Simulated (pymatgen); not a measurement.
# ScC₃H₃O₆ seen with X-rays and with neutrons

ScC₃H₃O₆ in the trigonal space group R3̄c; a = 10.725 Å and c = 8.985 Å. Both patterns were computed from this one structure by kinematic theory, for Co Kα radiation (1.7903 Å) and neutrons of 2.52 Å (nuclear scattering alone). The axis d doesn’t depend on the wavelength, so lines of the same planes stand at the same place.

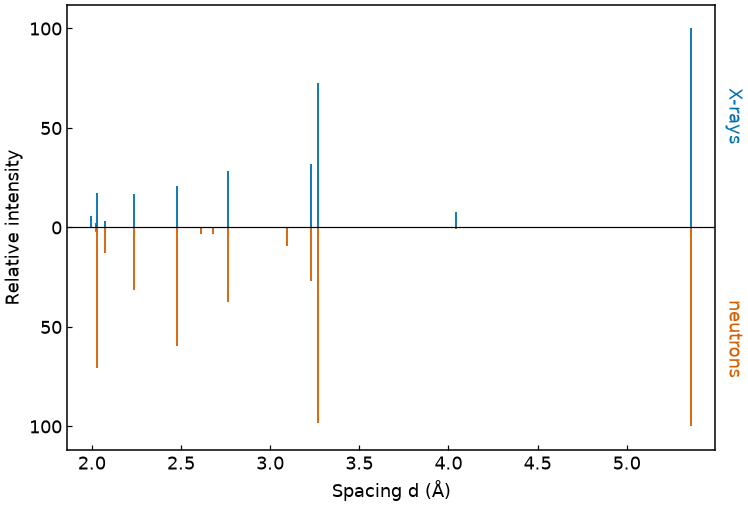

(110), at d = 5.363 Å, is the strongest line with both in the range shown. (410) goes from 17 % with X-rays to 71 % with neutrons. X-rays scatter from electrons, so Sc with 21 of them outweighs H with 1, and the atoms' scattering falls off towards small d. Neutrons scatter from nuclei, without such a fall-off, and with scattering lengths that have nothing to do with the number of electrons: 12.3 fm for Sc, 5.8 fm for O, 6.6 fm for C and −3.7 fm for H. The negative sign of H means a phase opposite to that of the other nuclei. Both patterns are scaled to their strongest line in the range shown; lines under about 2 % are missing.

Wall times of the underlying runs (pymatgen, ScH3C3O6), all on 1 thread of Arm Neoverse N1, shared host:

| run | wall time |
| --- | --- |
| X-ray powder pattern | 3.9 s |
| neutron powder pattern | 4.6 s |
